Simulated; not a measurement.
# Be₂H (doublet): PBE, BLYP, r2SCAN, B97M-V, PBE0, B3LYP, wB97M-V, B2PLYP over vertical spin and charge gaps, def2-QZVPP

How well do these functionals follow the top wave-function level for Be₂H (doublet) over vertical spin and charge gaps?

Method: def2-QZVPP, all electrons in the functionals, frozen cores in the correlation of double hybrids and RPA; program: unnamed code, Gaussian basis.

Plan: PBE, BLYP, r2SCAN, B97M-V, PBE0, B3LYP, wB97M-V, B2PLYP, at charge 0, doublet; charge 0, quartet; charge 1, singlet; charge 1, triplet.

2 further runs of the same task are left out: 2 set aside as unsound or not needed.

## (1) The geometry

The geometry is a PBE0/def2-TZVP stationary point (not a proven minimum).

3 atoms, charge 0, spin multiplicity 2.

Atoms are counted from 1 here; the program's logs count them from 0.

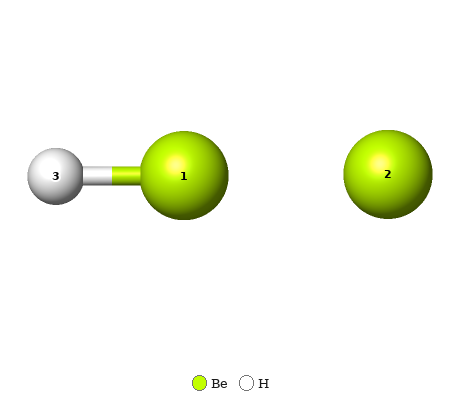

The geometry (beryllium green, hydrogen white); atoms are numbered from 1 in the order of the file.

Geometry (Å):

```xyz
3

Be    0.00000    0.00000    0.26660
Be    0.00000    0.00000   -1.88169
H     0.00000    0.00000    1.61509
```

No dispersion term is added; B97M-V, wB97M-V hold VV10 nonlocal correlation. B3LYP takes the VWN-RPA correlation.

The geometry shown and the zero of energy belong to the point charge 0, doublet. The yardstick, UCCSD(T), and other wave-function levels (R restricted, U unrestricted, valence and pair active spaces) come from earlier runs.

## (2) PBE, charge 0, doublet

in.yaml

```yaml
crystal:
  periodic: [false, false, false]
  atoms:
    - {symbol: Be, position_ang: [0.000000, 0.000000, 0.266601]}
    - {symbol: Be, position_ang: [0.000000, 0.000000, -1.881688]}
    - {symbol: H, position_ang: [0.000000, 0.000000, 1.615087]}
basis:
  gaussian: {orbitals: "def2-QZVPP.json"}
magnetization: {spin_polarized: true, initial_magnetization: 1}
hamiltonian: {xc: {name: PBE}}
output: {orbitals: {seedname: orbitals}}
```

Started as:

```bash
$ dft run in.yaml --threads 1 --pin off --events-out ev --progress --plain --max-ram 2393MiB
```

Log, shortened:

```text
Functional definition: PBE
  name "PBE"
  cite "Perdew, Burke & Ernzerhof, Phys. Rev. Lett. 77, 3865 (1996) doi:10.1103/PhysRevLett.77.3865"
  parent pbe
[...]
394 factors; their error is unknown
[...]
mean field -813.70926852 eV, -29.9032640660 hartree, gradient 1.4e-5 eV, S^2 0.752128; 4 other end points of the search recorded, 0 dependent functions left out
reference -813.70931297 eV, -29.9032656997 hartree; 5, 4 occupied and 97, 98 virtual orbitals, 394 factors
Total energy: -813.70931297 eV, -29.9032656997 hartree
```

It took 2.3 s on 1 thread of Arm Neoverse V2, shared host.

From the report: ⟨S²⟩ of the determinant 0.752 (pure doublet: 0.75).

## (3) PBE, charge 0, quartet

in.yaml, as its differences from that of step 2:

```diff
@@ -8,3 +8,3 @@
   gaussian: {orbitals: "def2-QZVPP.json"}
-magnetization: {spin_polarized: true, initial_magnetization: 1}
+magnetization: {spin_polarized: true, initial_magnetization: 3}
 hamiltonian: {xc: {name: PBE}}
```

Launched as before.

Log, shortened:

```text
Functional definition: PBE
  name "PBE"
  cite "Perdew, Burke & Ernzerhof, Phys. Rev. Lett. 77, 3865 (1996) doi:10.1103/PhysRevLett.77.3865"
  parent pbe
[...]
394 factors; their error is unknown
[...]
mean field -810.99935860 eV, -29.8036767134 hartree, gradient 1.5e-5 eV, S^2 3.750562; 8 other end points of the search recorded, 0 dependent functions left out
reference -810.99940467 eV, -29.8036784066 hartree; 6, 3 occupied and 96, 99 virtual orbitals, 394 factors
Total energy: -810.99940467 eV, -29.8036784066 hartree
```

Run time: 4.8 s. Hardware: 1 thread of Arm Neoverse V2, shared host.

From the report: ⟨S²⟩ of the determinant 3.751 (pure quartet: 3.75).

From charge 0, doublet: +2.710 eV.

## (4) PBE, charge 1, singlet

in.yaml, as its differences from that of step 3:

```diff
@@ -8,3 +8,3 @@
   gaussian: {orbitals: "def2-QZVPP.json"}
-magnetization: {spin_polarized: true, initial_magnetization: 3}
+total_charge: 1
 hamiltonian: {xc: {name: PBE}}
```

Same command.

Log, shortened:

```text
Functional definition: PBE
  name "PBE"
  cite "Perdew, Burke & Ernzerhof, Phys. Rev. Lett. 77, 3865 (1996) doi:10.1103/PhysRevLett.77.3865"
  parent pbe
[...]
394 factors; their error is unknown
[...]
mean field -806.42243746 eV, -29.6354779639 hartree, gradient 2.1e-5 eV, S^2 0.000000; 0 other end points of the search recorded, 0 dependent functions left out
reference -806.42248347 eV, -29.6354796548 hartree; 4, 4 occupied and 98, 98 virtual orbitals, 394 factors
Total energy: -806.42248347 eV, -29.6354796548 hartree
```

Wall time 0.66 s (1 thread of Arm Neoverse V2, shared host).

From charge 0, doublet: +7.287 eV.

## (5) PBE, charge 1, triplet

in.yaml, as its differences from that of step 4:

```diff
@@ -9,2 +9,3 @@
 total_charge: 1
+magnetization: {spin_polarized: true, initial_magnetization: 2}
 hamiltonian: {xc: {name: PBE}}
```

Launched as before.

Log, shortened:

```text
Functional definition: PBE
  name "PBE"
  cite "Perdew, Burke & Ernzerhof, Phys. Rev. Lett. 77, 3865 (1996) doi:10.1103/PhysRevLett.77.3865"
  parent pbe
[...]
394 factors; their error is unknown
[...]
mean field -803.91572289 eV, -29.5433579024 hartree, gradient 4.0e-6 eV, S^2 2.003336; 5 other end points of the search recorded, 0 dependent functions left out
reference -803.91577329 eV, -29.5433597545 hartree; 5, 3 occupied and 97, 99 virtual orbitals, 394 factors
Total energy: -803.91577329 eV, -29.5433597545 hartree
```

Run time: 3.6 s. Hardware: 1 thread of Arm Neoverse V2, shared host.

From the report: ⟨S²⟩ of the determinant 2.003 (pure triplet: 2.00).

From charge 0, doublet: +9.794 eV.

## (6) BLYP, charge 0, doublet

in.yaml, as its differences from that of step 5:

```diff
@@ -8,5 +8,3 @@
   gaussian: {orbitals: "def2-QZVPP.json"}
-total_charge: 1
-magnetization: {spin_polarized: true, initial_magnetization: 2}
-hamiltonian: {xc: {name: PBE}}
-output: {orbitals: {seedname: orbitals}}
+magnetization: {spin_polarized: true, initial_magnetization: 1}
+hamiltonian: {xc: {name: BLYP}}
```

Same command.

Log, shortened:

```text
Functional definition: BLYP
  name "BLYP"
  cite "Becke, Phys. Rev. A 38, 3098 (1988) doi:10.1103/PhysRevA.38.3098"
  cite "Lee, Yang & Parr, Phys. Rev. B 37, 785 (1988) doi:10.1103/PhysRevB.37.785"
[...]
394 factors; their error is unknown
[...]
mean field -815.31503661 eV, -29.9622749549 hartree, gradient 1.5e-5 eV, S^2 0.752289; 4 other end points of the search recorded, 0 dependent functions left out
reference -815.31532371 eV, -29.9622855059 hartree; 5, 4 occupied and 97, 98 virtual orbitals, 394 factors
Total energy: -815.31532371 eV, -29.9622855059 hartree
```

Run time: 2.7 s. Hardware: 1 thread of Arm Neoverse V2, shared host.

From the report: ⟨S²⟩ of the determinant 0.752 (pure doublet: 0.75).

## (7) BLYP, charge 0, quartet

in.yaml, as its differences from that of step 6:

```diff
@@ -8,3 +8,3 @@
   gaussian: {orbitals: "def2-QZVPP.json"}
-magnetization: {spin_polarized: true, initial_magnetization: 1}
+magnetization: {spin_polarized: true, initial_magnetization: 3}
 hamiltonian: {xc: {name: BLYP}}
```

Same command.

Log, shortened:

```text
Functional definition: BLYP
  name "BLYP"
  cite "Becke, Phys. Rev. A 38, 3098 (1988) doi:10.1103/PhysRevA.38.3098"
  cite "Lee, Yang & Parr, Phys. Rev. B 37, 785 (1988) doi:10.1103/PhysRevB.37.785"
[...]
394 factors; their error is unknown
[...]
mean field -812.34702372 eV, -29.8532024930 hartree, gradient 4.9e-5 eV, S^2 3.751080; 9 other end points of the search recorded, 0 dependent functions left out
reference -812.34731174 eV, -29.8532130775 hartree; 6, 3 occupied and 96, 99 virtual orbitals, 394 factors
Total energy: -812.34731174 eV, -29.8532130775 hartree
```

Run time: 5.5 s. Hardware: 1 thread of Arm Neoverse V2, shared host.

From the report: ⟨S²⟩ of the determinant 3.751 (pure quartet: 3.75).

From charge 0, doublet: +2.968 eV.

## (8) BLYP, charge 1, singlet

in.yaml, as its differences from that of step 7:

```diff
@@ -8,3 +8,3 @@
   gaussian: {orbitals: "def2-QZVPP.json"}
-magnetization: {spin_polarized: true, initial_magnetization: 3}
+total_charge: 1
 hamiltonian: {xc: {name: BLYP}}
```

Same command.

Log, shortened:

```text
Functional definition: BLYP
  name "BLYP"
  cite "Becke, Phys. Rev. A 38, 3098 (1988) doi:10.1103/PhysRevA.38.3098"
  cite "Lee, Yang & Parr, Phys. Rev. B 37, 785 (1988) doi:10.1103/PhysRevB.37.785"
[...]
394 factors; their error is unknown
[...]
mean field -808.16498125 eV, -29.6995152670 hartree, gradient 1.4e-5 eV, S^2 0.000000; 0 other end points of the search recorded, 0 dependent functions left out
reference -808.16528562 eV, -29.6995264523 hartree; 4, 4 occupied and 98, 98 virtual orbitals, 394 factors
Total energy: -808.16528562 eV, -29.6995264523 hartree
```

It took 0.72 s on 1 thread of Arm Neoverse V2, shared host.

From charge 0, doublet: +7.150 eV.

## (9) BLYP, charge 1, triplet

in.yaml, as its differences from that of step 8:

```diff
@@ -9,2 +9,3 @@
 total_charge: 1
+magnetization: {spin_polarized: true, initial_magnetization: 2}
 hamiltonian: {xc: {name: BLYP}}
```

Launched as before.

Log, shortened:

```text
Functional definition: BLYP
  name "BLYP"
  cite "Becke, Phys. Rev. A 38, 3098 (1988) doi:10.1103/PhysRevA.38.3098"
  cite "Lee, Yang & Parr, Phys. Rev. B 37, 785 (1988) doi:10.1103/PhysRevB.37.785"
[...]
394 factors; their error is unknown
[...]
mean field -805.59454591 eV, -29.6050535105 hartree, gradient 2.4e-5 eV, S^2 2.003959; 5 other end points of the search recorded, 0 dependent functions left out
reference -805.59484958 eV, -29.6050646701 hartree; 5, 3 occupied and 97, 99 virtual orbitals, 394 factors
Total energy: -805.59484958 eV, -29.6050646701 hartree
```

It took 4 s on 1 thread of Arm Neoverse V2, shared host.

From the report: ⟨S²⟩ of the determinant 2.004 (pure triplet: 2.00).

From charge 0, doublet: +9.720 eV.

## (10) r2SCAN, charge 0, doublet

in.yaml, as its differences from that of step 9:

```diff
@@ -8,4 +8,3 @@
   gaussian: {orbitals: "def2-QZVPP.json"}
-total_charge: 1
-magnetization: {spin_polarized: true, initial_magnetization: 2}
-hamiltonian: {xc: {name: BLYP}}
+magnetization: {spin_polarized: true, initial_magnetization: 1}
+hamiltonian: {xc: {name: r2SCAN}}
```

Launched as before.

Log, shortened:

```text
Functional definition: r2SCAN
  name "r2SCAN"
  cite "Furness, Kaplan, Ning, Perdew & Sun, J. Phys. Chem. Lett. 11, 8208 (2020) doi:10.1021/acs.jpclett.0c02405"
  cite "Furness, Kaplan, Ning, Perdew & Sun, J. Phys. Chem. Lett. 11, 9248 (2020) doi:10.1021/acs.jpclett.0c03077"
  parent r2scan
[...]
394 factors; their error is unknown
[...]
mean field -814.98148824 eV, -29.9500172785 hartree, gradient 4.0e-5 eV, S^2 0.755707; 5 other end points of the search recorded, 0 dependent functions left out
reference -814.98151041 eV, -29.9500180933 hartree; 5, 4 occupied and 97, 98 virtual orbitals, 394 factors
Total energy: -814.98151041 eV, -29.9500180933 hartree
```

It took 4.8 s on 1 thread of Arm Neoverse V2, shared host.

From the report: ⟨S²⟩ of the determinant 0.756 (pure doublet: 0.75).

## (11) r2SCAN, charge 0, quartet

in.yaml, as its differences from that of step 10:

```diff
@@ -8,3 +8,3 @@
   gaussian: {orbitals: "def2-QZVPP.json"}
-magnetization: {spin_polarized: true, initial_magnetization: 1}
+magnetization: {spin_polarized: true, initial_magnetization: 3}
 hamiltonian: {xc: {name: r2SCAN}}
```

Launched as before.

Log, shortened:

```text
Functional definition: r2SCAN
  name "r2SCAN"
  cite "Furness, Kaplan, Ning, Perdew & Sun, J. Phys. Chem. Lett. 11, 8208 (2020) doi:10.1021/acs.jpclett.0c02405"
  cite "Furness, Kaplan, Ning, Perdew & Sun, J. Phys. Chem. Lett. 11, 9248 (2020) doi:10.1021/acs.jpclett.0c03077"
  parent r2scan
[...]
394 factors; their error is unknown
[...]
mean field -812.47676250 eV, -29.8579703055 hartree, gradient 5.4e-6 eV, S^2 3.751054; 8 other end points of the search recorded, 0 dependent functions left out
reference -812.47678526 eV, -29.8579711417 hartree; 6, 3 occupied and 96, 99 virtual orbitals, 394 factors
Total energy: -812.47678526 eV, -29.8579711417 hartree
```

Run time: 8.5 s. Hardware: 1 thread of Arm Neoverse V2, shared host.

From the report: ⟨S²⟩ of the determinant 3.751 (pure quartet: 3.75).

From charge 0, doublet: +2.505 eV.

## (12) r2SCAN, charge 1, singlet

in.yaml, as its differences from that of step 11:

```diff
@@ -8,3 +8,3 @@
   gaussian: {orbitals: "def2-QZVPP.json"}
-magnetization: {spin_polarized: true, initial_magnetization: 3}
+total_charge: 1
 hamiltonian: {xc: {name: r2SCAN}}
```

Launched as before.

Log, shortened:

```text
Functional definition: r2SCAN
  name "r2SCAN"
  cite "Furness, Kaplan, Ning, Perdew & Sun, J. Phys. Chem. Lett. 11, 8208 (2020) doi:10.1021/acs.jpclett.0c02405"
  cite "Furness, Kaplan, Ning, Perdew & Sun, J. Phys. Chem. Lett. 11, 9248 (2020) doi:10.1021/acs.jpclett.0c03077"
  parent r2scan
[...]
394 factors; their error is unknown
[...]
mean field -807.63964749 eV, -29.6802096075 hartree, gradient 6.4e-5 eV, S^2 0.000000; 0 other end points of the search recorded, 0 dependent functions left out
reference -807.63966305 eV, -29.6802101792 hartree; 4, 4 occupied and 98, 98 virtual orbitals, 394 factors
Total energy: -807.63966305 eV, -29.6802101792 hartree
```

It took 1.3 s on 1 thread of Arm Neoverse V2, shared host.

From charge 0, doublet: +7.342 eV.

## (13) r2SCAN, charge 1, triplet

in.yaml, as its differences from that of step 12:

```diff
@@ -9,2 +9,3 @@
 total_charge: 1
+magnetization: {spin_polarized: true, initial_magnetization: 2}
 hamiltonian: {xc: {name: r2SCAN}}
```

Same command.

Log, shortened:

```text
Functional definition: r2SCAN
  name "r2SCAN"
  cite "Furness, Kaplan, Ning, Perdew & Sun, J. Phys. Chem. Lett. 11, 8208 (2020) doi:10.1021/acs.jpclett.0c02405"
  cite "Furness, Kaplan, Ning, Perdew & Sun, J. Phys. Chem. Lett. 11, 9248 (2020) doi:10.1021/acs.jpclett.0c03077"
  parent r2scan
[...]
394 factors; their error is unknown
[...]
mean field -805.30243184 eV, -29.5943185165 hartree, gradient 7.2e-6 eV, S^2 2.008659; 5 other end points of the search recorded, 0 dependent functions left out
reference -805.30245308 eV, -29.5943192971 hartree; 5, 3 occupied and 97, 99 virtual orbitals, 394 factors
Total energy: -805.30245308 eV, -29.5943192971 hartree
```

It took 7.5 s on 1 thread of Arm Neoverse V2, shared host.

From the report: ⟨S²⟩ of the determinant 2.009 (pure triplet: 2.00).

From charge 0, doublet: +9.679 eV.

## (14) B97M-V, charge 0, doublet

in.yaml, as its differences from that of step 13:

```diff
@@ -8,4 +8,3 @@
   gaussian: {orbitals: "def2-QZVPP.json"}
-total_charge: 1
-magnetization: {spin_polarized: true, initial_magnetization: 2}
-hamiltonian: {xc: {name: r2SCAN}}
+magnetization: {spin_polarized: true, initial_magnetization: 1}
+hamiltonian: {xc: {name: B97M-V}}
```

Launched as before.

Log, shortened:

```text
Functional definition: B97M-V
  name "B97M-V"
  cite "Mardirossian & Head-Gordon, J. Chem. Phys. 142, 074111 (2015) doi:10.1063/1.4907719"
  cite "Becke, J. Chem. Phys. 107, 8554 (1997) doi:10.1063/1.475007"
  cite "Vydrov & Van Voorhis, J. Chem. Phys. 133, 244103 (2010) doi:10.1063/1.3521275"
  # Of w^i u^j: cxij and so on, Table III.
[...]
  gx(w, u) = cx00 + cx01*u + cx02*u^2 + (cx10 + cx11*u)*w
[...]
  gos(w, u) = cos00 + cos01*u + cos03*u^3 + cos10*w + cos32*w^3*u^2
[...]
      + integral(e_c_pw_mod_opposite_spin*gos(b97_w_opposite, b97_u_opposite)) + vv10(b, c)
394 factors; their error is unknown
[...]
mean field -816.67123364 eV, -30.0121142765 hartree, gradient 1.2e-5 eV, S^2 0.751233; 4 other end points of the search recorded, 0 dependent functions left out
reference -816.67129619 eV, -30.0121165754 hartree; 5, 4 occupied and 97, 98 virtual orbitals, 394 factors
Total energy: -816.67129619 eV, -30.0121165754 hartree
```

Wall time 8.5 s (1 thread of Arm Neoverse V2, shared host).

From the report: ⟨S²⟩ of the determinant 0.751 (pure doublet: 0.75).

## (15) B97M-V, charge 0, quartet

in.yaml, as its differences from that of step 14:

```diff
@@ -8,3 +8,3 @@
   gaussian: {orbitals: "def2-QZVPP.json"}
-magnetization: {spin_polarized: true, initial_magnetization: 1}
+magnetization: {spin_polarized: true, initial_magnetization: 3}
 hamiltonian: {xc: {name: B97M-V}}
```

Same command.

Log, shortened:

```text
Functional definition: B97M-V
  name "B97M-V"
  cite "Mardirossian & Head-Gordon, J. Chem. Phys. 142, 074111 (2015) doi:10.1063/1.4907719"
  cite "Becke, J. Chem. Phys. 107, 8554 (1997) doi:10.1063/1.475007"
  cite "Vydrov & Van Voorhis, J. Chem. Phys. 133, 244103 (2010) doi:10.1063/1.3521275"
  # Of w^i u^j: cxij and so on, Table III.
[...]
  gx(w, u) = cx00 + cx01*u + cx02*u^2 + (cx10 + cx11*u)*w
[...]
  gos(w, u) = cos00 + cos01*u + cos03*u^3 + cos10*w + cos32*w^3*u^2
[...]
      + integral(e_c_pw_mod_opposite_spin*gos(b97_w_opposite, b97_u_opposite)) + vv10(b, c)
394 factors; their error is unknown
[...]
mean field -813.84368627 eV, -29.9082038273 hartree, gradient 1.6e-5 eV, S^2 3.750760; 8 other end points of the search recorded, 0 dependent functions left out
reference -813.84375110 eV, -29.9082062100 hartree; 6, 3 occupied and 96, 99 virtual orbitals, 394 factors
Total energy: -813.84375110 eV, -29.9082062100 hartree
```

Wall time 15 s (1 thread of Arm Neoverse V2, shared host).

From the report: ⟨S²⟩ of the determinant 3.751 (pure quartet: 3.75).

From charge 0, doublet: +2.828 eV.

## (16) B97M-V, charge 1, singlet

in.yaml, as its differences from that of step 15:

```diff
@@ -8,3 +8,3 @@
   gaussian: {orbitals: "def2-QZVPP.json"}
-magnetization: {spin_polarized: true, initial_magnetization: 3}
+total_charge: 1
 hamiltonian: {xc: {name: B97M-V}}
```

Launched as before.

Log, shortened:

```text
Functional definition: B97M-V
  name "B97M-V"
  cite "Mardirossian & Head-Gordon, J. Chem. Phys. 142, 074111 (2015) doi:10.1063/1.4907719"
  cite "Becke, J. Chem. Phys. 107, 8554 (1997) doi:10.1063/1.475007"
  cite "Vydrov & Van Voorhis, J. Chem. Phys. 133, 244103 (2010) doi:10.1063/1.3521275"
  # Of w^i u^j: cxij and so on, Table III.
[...]
  gx(w, u) = cx00 + cx01*u + cx02*u^2 + (cx10 + cx11*u)*w
[...]
  gos(w, u) = cos00 + cos01*u + cos03*u^3 + cos10*w + cos32*w^3*u^2
[...]
      + integral(e_c_pw_mod_opposite_spin*gos(b97_w_opposite, b97_u_opposite)) + vv10(b, c)
394 factors; their error is unknown
[...]
mean field -809.58070196 eV, -29.7515420435 hartree, gradient 3.8e-5 eV, S^2 0.000000; 0 other end points of the search recorded, 0 dependent functions left out
reference -809.58076884 eV, -29.7515445012 hartree; 4, 4 occupied and 98, 98 virtual orbitals, 394 factors
Total energy: -809.58076884 eV, -29.7515445012 hartree
```

Run time: 2.5 s. Hardware: 1 thread of Arm Neoverse V2, shared host.

From charge 0, doublet: +7.091 eV.

## (17) B97M-V, charge 1, triplet

in.yaml, as its differences from that of step 16:

```diff
@@ -9,2 +9,3 @@
 total_charge: 1
+magnetization: {spin_polarized: true, initial_magnetization: 2}
 hamiltonian: {xc: {name: B97M-V}}
```

Launched as before.

Log, shortened:

```text
Functional definition: B97M-V
  name "B97M-V"
  cite "Mardirossian & Head-Gordon, J. Chem. Phys. 142, 074111 (2015) doi:10.1063/1.4907719"
  cite "Becke, J. Chem. Phys. 107, 8554 (1997) doi:10.1063/1.475007"
  cite "Vydrov & Van Voorhis, J. Chem. Phys. 133, 244103 (2010) doi:10.1063/1.3521275"
  # Of w^i u^j: cxij and so on, Table III.
[...]
  gx(w, u) = cx00 + cx01*u + cx02*u^2 + (cx10 + cx11*u)*w
[...]
  gos(w, u) = cos00 + cos01*u + cos03*u^3 + cos10*w + cos32*w^3*u^2
[...]
      + integral(e_c_pw_mod_opposite_spin*gos(b97_w_opposite, b97_u_opposite)) + vv10(b, c)
394 factors; their error is unknown
[...]
mean field -806.76722930 eV, -29.6481488305 hartree, gradient 4.1e-6 eV, S^2 2.002343; 5 other end points of the search recorded, 0 dependent functions left out
reference -806.76730316 eV, -29.6481515444 hartree; 5, 3 occupied and 97, 99 virtual orbitals, 394 factors
Total energy: -806.76730316 eV, -29.6481515444 hartree
```

It took 17 s on 1 thread of Arm Neoverse V2, shared host.

From the report: ⟨S²⟩ of the determinant 2.002 (pure triplet: 2.00).

From charge 0, doublet: +9.904 eV.

## (18) PBE0, charge 0, doublet

in.yaml, as its differences from that of step 17:

```diff
@@ -8,4 +8,4 @@
   gaussian: {orbitals: "def2-QZVPP.json"}
-total_charge: 1
-magnetization: {spin_polarized: true, initial_magnetization: 2}
-hamiltonian: {xc: {name: B97M-V}}
+magnetization: {spin_polarized: true, initial_magnetization: 1}
+hamiltonian: {xc: {name: PBE0}}
+output: {orbitals: {seedname: orbitals}}
```

Same command.

Log, shortened:

```text
Functional definition: PBE0
  name "PBE0"
  cite "Adamo & Barone, J. Chem. Phys. 110, 6158 (1999) doi:10.1063/1.478522"
  cite "Perdew, Burke & Ernzerhof, Phys. Rev. Lett. 77, 3865 (1996) doi:10.1103/PhysRevLett.77.3865"
  parent pbe
[...]
394 factors; their error is unknown
[...]
mean field -814.13670784 eV, -29.9189721713 hartree, gradient 2.9e-5 eV, S^2 0.752996; 1 other end points of the search recorded, 0 dependent functions left out
reference -814.13674169 eV, -29.9189734153 hartree; 5, 4 occupied and 97, 98 virtual orbitals, 394 factors
Total energy: -814.13674169 eV, -29.9189734153 hartree
```

Wall time 1.3 s (1 thread of Arm Neoverse V2, shared host).

From the report: ⟨S²⟩ of the determinant 0.753 (pure doublet: 0.75).

## (19) PBE0, charge 0, quartet

in.yaml, as its differences from that of step 18:

```diff
@@ -8,3 +8,3 @@
   gaussian: {orbitals: "def2-QZVPP.json"}
-magnetization: {spin_polarized: true, initial_magnetization: 1}
+magnetization: {spin_polarized: true, initial_magnetization: 3}
 hamiltonian: {xc: {name: PBE0}}
```

Launched as before.

Log, shortened:

```text
Functional definition: PBE0
  name "PBE0"
  cite "Adamo & Barone, J. Chem. Phys. 110, 6158 (1999) doi:10.1063/1.478522"
  cite "Perdew, Burke & Ernzerhof, Phys. Rev. Lett. 77, 3865 (1996) doi:10.1103/PhysRevLett.77.3865"
  parent pbe
[...]
394 factors; their error is unknown
[...]
mean field -811.36640829 eV, -29.8171655408 hartree, gradient 2.0e-5 eV, S^2 3.750623; 2 other end points of the search recorded, 0 dependent functions left out
reference -811.36644329 eV, -29.8171668271 hartree; 6, 3 occupied and 96, 99 virtual orbitals, 394 factors
Total energy: -811.36644329 eV, -29.8171668271 hartree
```

Run time: 1.8 s. Hardware: 1 thread of Arm Neoverse V2, shared host.

From the report: ⟨S²⟩ of the determinant 3.751 (pure quartet: 3.75).

From charge 0, doublet: +2.770 eV.

(Continued in part 2 of 2.)
